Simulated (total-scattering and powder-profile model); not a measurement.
# Small-angle scattering by a nanoparticle of CdAg

A sphere 2.4 nm across, with 377 atoms, was cut from crystalline CdAg, and its scattering of X-rays was summed over all pairs of atoms. It lies in vacuum.

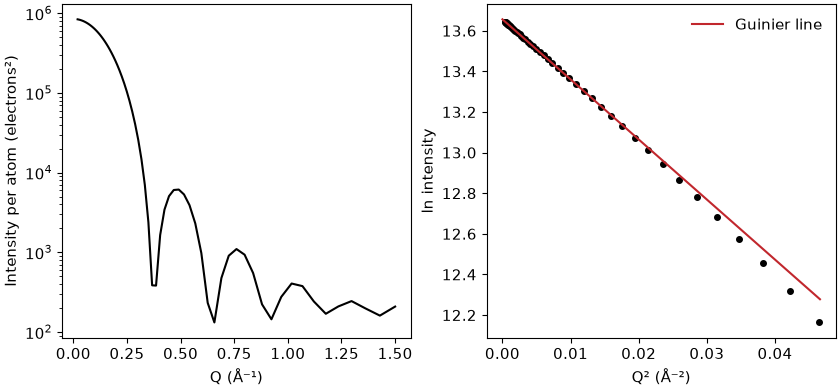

At small Q the intensity follows exp(−Q²R_g²/3). The slope of ln I against Q² is −29.6 Å², so R_g = √(3 × 29.6) = 9.4 Å; the atoms' positions give 9.3 Å. For a smooth sphere R_g = √(3/5) R, 9.3 Å for the radius of 12 Å. The first minimum, at 0.38 Å⁻¹, tells the size too: a sphere has it where QR = 4.49, so R = 11.9 Å. The run says nothing on whether this crystal structure is the stable one.

Values given without a source come from calculations.
